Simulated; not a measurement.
**Run report: TiO$_{2}$, geometry relaxation (part 1 of 2)**

System: TiO$_{2}$ (6 atoms in the cell).
Method: DFT, PBE, plane waves, PAW, Ueff = 5 eV on Ti d, spin-polarised.

The structure derives from a Materials Project entry. Figures and captions count atoms from 1; the log counts them from 0 in places.

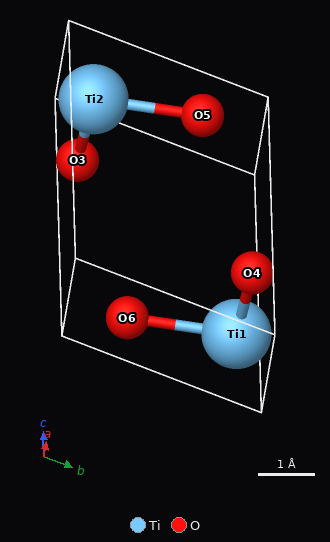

*The structure as given in the input (ball-and-stick view of the cell of the calculation, seen at an oblique angle; atoms are numbered from 1 in the order of the input).*

The input
```yaml
crystal:
  lattice:
    - [2.7445919598, -2.7446741356, -0.0202575254]
    - [2.7445919598, 2.7446741356, -0.0202575254]
    - [-2.7066524066, 0.0, 5.0328816763]
  atoms:
    - { symbol: Ti, position: [0.1250076389, 0.8749923611, 0.25] }
    - { symbol: Ti, position: [0.8749923611, 0.1250076389, 0.75] }
    - { symbol: O, position: [0.3285348016, 0.0785736866, 0.6570500998] }
    - { symbol: O, position: [0.6714651984, 0.9214263134, 0.3429499002] }
    - { symbol: O, position: [0.9214263134, 0.6714651984, 0.8429499002] }
    - { symbol: O, position: [0.0785736866, 0.3285348016, 0.1570500998] }
basis:
  ecutwfc: 420
kpoints:
  mp_grid: { grid: [6, 6, 6] }
hamiltonian:
  xc: pbe
  hubbard: { sites: [{ species: Ti, l: d, u_eff: 5.0 }], double_counting: fll }
scf:
  occupations: { method: gaussian, width: 0.02 }
output:
  forces: true
  eigenvalues: true
  stress: true
relax:
  adjacent_minimum: "off"
  f_tol: 0.01
  max_steps: 30
  cell: { stress_tol: 0.1, fix: [volume] }
magnetization:
  spin_polarized: true
```

Hardware: 1 thread of Intel Xeon (Granite Rapids), 32 GiB of memory available, shared host.

Run as:
```bash
dft run input.yaml --threads 1 --pin off --max-ram 2560MiB --backend cpu --events-out ev --progress --plain --runs-dir out
```

The program's output
```
Ti: projections on atomic orbitals take those of the free atom [Ne] 3s2 3p6 3d2 4s2, of charge +0.00 (hamiltonian.pseudopotentials.projection_atoms); the dataset's partial waves leave at most 4.1e-7 of an orbital's norm unspanned inside its sphere
O: projections on atomic orbitals take those of the free atom [He] 2s2 2p4, of charge +0.00 (hamiltonian.pseudopotentials.projection_atoms); the dataset's partial waves leave at most 1.9e-8 of an orbital's norm unspanned inside its sphere
band count auto-derived: 32 (N_el = 48.0; filled up to band 24; 30 by the electrons, moments and atoms)
Engine: dft, x86_64-unknown-linux-gnu
Pseudopotentials: kind: paw
Pseudopotential: Ti, paw, valence charge 12, recommended cutoff 420 eV (normal), Ti.paw
Pseudopotential: O, paw, valence charge 6, recommended cutoff 420 eV (normal), O.paw
Functional definition: PBE
  parameter kappa = 0.804
  parameter beta = 0.06672455060314922
  exchange = pbe_x(kappa = kappa, mu = beta*pi^2/3)
  correlation = pbe_c(beta = beta)
Crystal: 6 atoms, lattice volume = 75.525 Å³
Basis set: ecut = 420 eV, 1485 PW (Γ), exchange–correlation on 54×54×80 points (8 copies of the dense FFT grid, shifted against one another)
Bands: 32, of which v1, the nominal top of the filled ones, is band 24 counted from 1 (23 counted from 0)
Symmetry: 4 space group operations
Space group: C2/c (ITA 15), of the structure as read, at distance tolerance 4.2e-5 Å
k-points: 68 of 216
Non-local potential: Ti, projectors of the file, l = 0: 3, l = 1: 2, l = 2: 3, l = 3: 1
Non-local potential: O, projectors of the file, l = 0: 2, l = 1: 2, l = 2: 1
PAW form: soft (Blöchl's): semilocal exchange-correlation on the pseudo side does not see the compensation charge
PAW one-centre angular grid: Ti, 590 points (default); XC on 64 Gauss nodes
PAW one-centre angular grid: O, 110 points (default); XC on 64 Gauss nodes
Initial density: superposition of atomic densities (chi_scale 0.1, normalization cell, long waves kept (reshape's long-wave potential 0.00 eV rms))
Initial wavefunctions: pseudopotential atomic-orbital guess
Functional: x = pbe(κ = 0.804, μ = 0.2195149727645171), c = pbe(β = 0.06672455060314922)
SCF iter   1: F=—  HF=-7270.031066 eV  |F-HF|=—  |Δ(HF+E_count)|=         —  Δρ=4.52e-2 (↑4.52e-2 ↓4.52e-2)  dr2=7.01e0  dr2_m=0.00e0  M=0.000 μB ∫|m|=0.000 μB  β_m=0.30  ethr=3.10e-3  ⟨swp⟩=5.8  Hψ=8785  notcnv=0
preconditioner: auto → Resta (q_TF=auto, 2.530 Å⁻¹)  ε∞=6.1  [insulator: Δε(μ)=3.699 eV  Ē_g=10.727 eV  σ=0.020 eV  W_gap=1.00  n_scr=24 (ndim 8)  ℏωp=24.2 eV  f_vac=0.001  D(μ)=0.00/eV (n_scr^D=0)  ε∞_Penn≈6.1]
spin=Collinear: Resta preconditioning applied to the charge; magnetization (m = ρ↑ − ρ↓) channel mixes plain (no charge-response kernel on spin).
SCF iter   2: F=—  HF=-7268.517760 eV  |F-HF|=—  |Δ(HF+E_count)|=    1.51e0  Δρ=1.99e-2 (↑1.99e-2 ↓1.95e-2)  dr2=8.94e-1  dr2_m=1.77e-2  M=0.305 μB ∫|m|=0.306 μB  ethr=3.10e-3  ⟨swp⟩=2.0  Hψ=3983  notcnv=0  defer=129
Mixer restart at iter 2: flushing history
SCF iter   3: F=—  HF=-7268.948017 eV  |F-HF|=—  |Δ(HF+E_count)|=         —  Δρ=2.01e-2 (↑1.99e-2 ↓2.01e-2)  dr2=9.96e-1  dr2_m=1.55e-2  M=0.000 μB ∫|m|=0.030 μB  β_m=0.30  ethr=1.86e-3  ⟨swp⟩=2.5  Hψ=6950  notcnv=0  defer=129
Mixer restart at iter 3: flushing history
SCF iter   4: F=—  HF=-7269.011180 eV  |F-HF|=—  |Δ(HF+E_count)|=         —  Δρ=1.52e-2 (↑1.52e-2 ↓1.52e-2)  dr2=5.35e-1  dr2_m=0.00e0  M=0.000 μB ∫|m|=0.000 μB  β_m=0.30  ethr=1.86e-3  ⟨swp⟩=4.2  Hψ=5361  notcnv=0
SCF iter   5: F=—  HF=-7269.057528 eV  |F-HF|=—  |Δ(HF+E_count)|=   4.63e-2  Δρ=1.19e-2 (↑1.19e-2 ↓1.19e-2)  dr2=3.39e-1  dr2_m=0.00e0  M=0.000 μB ∫|m|=0.000 μB  β_m=0.63  ethr=1.11e-3  ⟨swp⟩=1.0  Hψ=2720  notcnv=0  defer=29
SCF iter   6: F=—  HF=-7269.145637 eV  |F-HF|=—  |Δ(HF+E_count)|=   8.81e-2  Δρ=1.90e-3 (↑1.90e-3 ↓1.90e-3)  dr2=1.44e-2  dr2_m=0.00e0  M=0.000 μB ∫|m|=0.000 μB  β_m=0.82  ethr=7.05e-4  ⟨swp⟩=3.1  Hψ=3540  notcnv=0  defer=105
SCF iter   7: F=—  HF=-7269.154818 eV  |F-HF|=—  |Δ(HF+E_count)|=   9.18e-3  Δρ=1.92e-3 (↑1.92e-3 ↓1.92e-3)  dr2=1.01e-2  dr2_m=0.00e0  M=0.000 μB ∫|m|=0.000 μB  β_m=0.70  ethr=3.00e-5  ⟨swp⟩=3.0  Hψ=3583  notcnv=0  defer=117
SCF iter   8: F=—  HF=-7269.154679 eV  |F-HF|=—  |Δ(HF+E_count)|=   1.40e-4  Δρ=5.13e-4 (↑5.13e-4 ↓5.13e-4)  dr2=8.56e-4  dr2_m=0.00e0  M=0.000 μB ∫|m|=0.000 μB  β_m=0.73  ethr=2.11e-5  ⟨swp⟩=2.0  Hψ=3303  notcnv=0  defer=117
SCF iter   9: F=—  HF=-7269.155721 eV  |F-HF|=—  |Δ(HF+E_count)|=   1.04e-3  Δρ=1.79e-4 (↑1.79e-4 ↓1.79e-4)  dr2=7.56e-5  dr2_m=0.00e0  M=0.000 μB ∫|m|=0.000 μB  β_m=0.87  ethr=1.78e-6  ⟨swp⟩=2.0  Hψ=2927  notcnv=0  defer=117
SCF iter  10: F=—  HF=-7269.155890 eV  |F-HF|=—  |Δ(HF+E_count)|=   1.69e-4  Δρ=3.88e-5 (↑3.88e-5 ↓3.88e-5)  dr2=3.91e-6  dr2_m=0.00e0  M=0.000 μB ∫|m|=0.000 μB  β_m=0.89  ethr=1.57e-7  ⟨swp⟩=2.0  Hψ=3266  notcnv=0  defer=115
SCF iter  11: F=—  HF=-7269.155899 eV  |F-HF|=—  |Δ(HF+E_count)|=   8.83e-6  Δρ=1.10e-5 (↑1.10e-5 ↓1.10e-5)  dr2=4.05e-7  dr2_m=0.00e0  M=0.000 μB ∫|m|=0.000 μB  β_m=0.95  ethr=8.14e-9  ⟨swp⟩=2.0  Hψ=3575  notcnv=0  defer=115
SCF iter  12: F=-7269.155899 eV  HF=-7269.155899 eV  |F-HF|=3.65e-9  |Δ(HF+E_count)|=   2.98e-7  Δρ=2.46e-6 (↑2.46e-6 ↓2.46e-6)  dr2=1.96e-8  dr2_m=0.00e0  M=0.000 μB ∫|m|=0.000 μB  ethr=2.08e-10  ⟨swp⟩=3.0  Hψ=4620  notcnv=0
SCF 1 converged in 12 iterations: F = -7269.155899 eV  dr2 = 1.96e-8
  greatest PAW one-centre occupation: 0.999 electrons in one spin orbital (limit 2), on the Ti atom at site 1 (counted from 0), in its partial waves of l = 0
the input gives no starting moments: this run first made a single point of its starting geometry. This run's own SCFs start from that state's density, with no starting moments from it.
Initial density: read from a saved state, or passed on in memory by an earlier SCF of this step, an earlier step, the calling program or the single point that the run made first
Stability of the state it starts from, as read at its close in the collinear treatment: not read negative (Ritz values of 1 − χ₀K, real part plus size of imaginary part, from 0.83 to 0.94, by its mixing steps under the symmetry group of the SCF that read it); nothing settles its magnetic order
iter 1 solved again at ethr=8.49e-9 eV; its pass at ethr=3.10e-3 eV (dr2=4.07e-6 eV) is discarded
SCF iter   1: F=—  HF=-7269.155899 eV  |F-HF|=—  |Δ(HF+E_count)|=         —  Δρ=2.50e-6 (↑2.50e-6 ↓2.50e-6)  dr2=2.02e-8  dr2_m=0.00e0  M=0.000 μB ∫|m|=0.000 μB  β_m=0.30  ethr=8.49e-9  ⟨swp⟩=3.1  Hψ=15278  notcnv=0
preconditioner: auto → Resta (q_TF=auto, 2.530 Å⁻¹)  ε∞=7.1  [insulator: Δε(μ)=2.711 eV  Ē_g=9.795 eV  σ=0.020 eV  W_gap=1.00  n_scr=24 (ndim 8)  ℏωp=24.2 eV  f_vac=0.126  D(μ)=0.00/eV (n_scr^D=0)  ε∞_Penn≈7.1]
spin=Collinear: Resta preconditioning applied to the charge; magnetization (m = ρ↑ − ρ↓) channel mixes plain (no charge-response kernel on spin).
SCF iter   2: F=-7269.155899 eV  HF=-7269.155899 eV  |F-HF|=9.82e-9  |Δ(HF+E_count)|=   1.96e-9  Δρ=1.25e-6 (↑1.25e-6 ↓1.25e-6)  dr2=5.51e-9  dr2_m=0.00e0  M=0.000 μB ∫|m|=0.000 μB  ethr=4.21e-11  ⟨swp⟩=5.6  Hψ=6759  notcnv=0
SCF 2 converged in 2 iterations: F = -7269.155899 eV  dr2 = 5.51e-9
relax step   1: F+E_penalty+E_count = -7269.15589889 eV  Δ(F+E_penalty+E_count) = +0.000e0 eV  max|allowed force component| = 1.483e-1 eV/Å  Δτ_max = 0.0000 Å  P = -8.923 GPa  Ω = 75.525 Å³  fix = [volume]  reactions: volume -8.923 GPa  (2 SCF iters, dr2 threshold 1.00e-7 eV, accepted)
Initial density: handed on by an earlier stage of this run
Initial wavefunctions: those handed on with the density
iter 1 solved again at ethr=1.45e-6 eV; its pass at ethr=3.10e-3 eV (dr2=6.94e-4 eV) is discarded
SCF iter   1: F=—  HF=-7269.159401 eV  |F-HF|=—  |Δ(HF+E_count)|=         —  Δρ=4.75e-4 (↑4.75e-4 ↓4.75e-4)  dr2=5.52e-4  dr2_m=0.00e0  M=0.000 μB ∫|m|=0.000 μB  β_m=0.30  ethr=1.45e-6  ⟨swp⟩=2.0  Hψ=11783  notcnv=0
preconditioner: auto → Resta (q_TF=auto, 2.530 Å⁻¹)  ε∞=7.1  [insulator: Δε(μ)=2.741 eV  Ē_g=9.809 eV  σ=0.020 eV  W_gap=1.00  n_scr=24 (ndim 8)  ℏωp=24.2 eV  f_vac=0.126  D(μ)=0.00/eV (n_scr^D=0)  ε∞_Penn≈7.1]
spin=Collinear: Resta preconditioning applied to the charge; magnetization (m = ρ↑ − ρ↓) channel mixes plain (no charge-response kernel on spin).
SCF iter   2: F=—  HF=-7269.159364 eV  |F-HF|=—  |Δ(HF+E_count)|=   3.68e-5  Δρ=3.50e-4 (↑3.50e-4 ↓3.50e-4)  dr2=3.19e-4  dr2_m=0.00e0  M=0.000 μB ∫|m|=0.000 μB  β_m=0.65  ethr=1.15e-6  ⟨swp⟩=1.0  Hψ=2176  notcnv=0
SCF iter   3: F=—  HF=-7269.159324 eV  |F-HF|=—  |Δ(HF+E_count)|=   4.04e-5  Δρ=6.61e-5 (↑6.61e-5 ↓6.61e-5)  dr2=1.49e-5  dr2_m=0.00e0  M=0.000 μB ∫|m|=0.000 μB  β_m=0.67  ethr=6.65e-7  ⟨swp⟩=2.0  Hψ=3002  notcnv=0
SCF iter   4: F=—  HF=-7269.159324 eV  |F-HF|=—  |Δ(HF+E_count)|=   7.41e-8  Δρ=4.15e-5 (↑4.15e-5 ↓4.15e-5)  dr2=4.69e-6  dr2_m=0.00e0  M=0.000 μB ∫|m|=0.000 μB  β_m=0.62  ethr=3.11e-8  ⟨swp⟩=2.0  Hψ=3160  notcnv=0
SCF iter   5: F=-7269.159324 eV  HF=-7269.159324 eV  |F-HF|=5.04e-7  |Δ(HF+E_count)|=   9.65e-8  Δρ=1.55e-5 (↑1.55e-5 ↓1.55e-5)  dr2=5.48e-7  dr2_m=0.00e0  M=0.000 μB ∫|m|=0.000 μB  ethr=1.25e-9  ⟨swp⟩=3.2  Hψ=7673  notcnv=0
SCF 3 converged in 5 iterations: F = -7269.159324 eV  dr2 = 5.48e-7
relax step   2: F+E_penalty+E_count = -7269.15932431 eV  Δ(F+E_penalty+E_count) = -3.425e-3 eV  max|allowed force component| = 5.019e-2 eV/Å  Δτ_max = 0.0105 Å  P = -8.540 GPa  Ω = 75.525 Å³  fix = [volume]  reactions: volume -8.540 GPa  (5 SCF iters, dr2 threshold 6.00e-7 eV, accepted)
iter 1 solved again at ethr=2.67e-7 eV; its pass at ethr=3.10e-3 eV (dr2=1.28e-4 eV) is discarded
SCF iter   1: F=—  HF=-7269.159699 eV  |F-HF|=—  |Δ(HF+E_count)|=         —  Δρ=1.92e-4 (↑1.92e-4 ↓1.92e-4)  dr2=1.13e-4  dr2_m=0.00e0  M=0.000 μB ∫|m|=0.000 μB  β_m=0.30  ethr=2.67e-7  ⟨swp⟩=2.0  Hψ=11359  notcnv=0
preconditioner: auto → Resta (q_TF=auto, 2.530 Å⁻¹)  ε∞=7.1  [insulator: Δε(μ)=2.758 eV  Ē_g=9.818 eV  σ=0.020 eV  W_gap=1.00  n_scr=24 (ndim 8)  ℏωp=24.2 eV  f_vac=0.127  D(μ)=0.00/eV (n_scr^D=0)  ε∞_Penn≈7.1]
spin=Collinear: Resta preconditioning applied to the charge; magnetization (m = ρ↑ − ρ↓) channel mixes plain (no charge-response kernel on spin).
SCF iter   2: F=—  HF=-7269.159689 eV  |F-HF|=—  |Δ(HF+E_count)|=   1.03e-5  Δρ=1.43e-4 (↑1.43e-4 ↓1.43e-4)  dr2=6.56e-5  dr2_m=0.00e0  M=0.000 μB ∫|m|=0.000 μB  β_m=0.65  ethr=2.35e-7  ⟨swp⟩=1.0  Hψ=2176  notcnv=0
SCF iter   3: F=—  HF=-7269.159675 eV  |F-HF|=—  |Δ(HF+E_count)|=   1.32e-5  Δρ=2.87e-5 (↑2.87e-5 ↓2.87e-5)  dr2=2.87e-6  dr2_m=0.00e0  M=0.000 μB ∫|m|=0.000 μB  β_m=0.68  ethr=1.37e-7  ⟨swp⟩=2.0  Hψ=2992  notcnv=0
SCF iter   4: F=—  HF=-7269.159675 eV  |F-HF|=—  |Δ(HF+E_count)|=   5.64e-8  Δρ=1.85e-5 (↑1.85e-5 ↓1.85e-5)  dr2=9.76e-7  dr2_m=0.00e0  M=0.000 μB ∫|m|=0.000 μB  β_m=0.64  ethr=5.98e-9  ⟨swp⟩=2.0  Hψ=3243  notcnv=0
SCF iter   5: F=-7269.159676 eV  HF=-7269.159676 eV  |F-HF|=1.02e-7  |Δ(HF+E_count)|=   4.68e-8  Δρ=6.54e-6 (↑6.54e-6 ↓6.54e-6)  dr2=1.19e-7  dr2_m=0.00e0  M=0.000 μB ∫|m|=0.000 μB  ethr=3.35e-10  ⟨swp⟩=3.0  Hψ=7345  notcnv=0
SCF 4 converged in 5 iterations: F = -7269.159676 eV  dr2 = 1.19e-7
relax step   3: F+E_penalty+E_count = -7269.15967561 eV  Δ(F+E_penalty+E_count) = -3.513e-4 eV  max|allowed force component| = 5.201e-3 eV/Å  Δτ_max = 0.0042 Å  P = -8.377 GPa  Ω = 75.525 Å³  fix = [volume]  reactions: volume -8.377 GPa  (5 SCF iters, dr2 threshold 1.61e-7 eV, accepted)
iter 1 solved again at ethr=3.72e-9 eV; its pass at ethr=3.10e-3 eV (dr2=1.79e-6 eV) is discarded
```

Cost: the run behind this (6 atoms in its input) took 33 s (wall time) on one thread of Intel Xeon 6975P-C (Granite Rapids). The machine was shared, so the time is rough. The program was a development build.
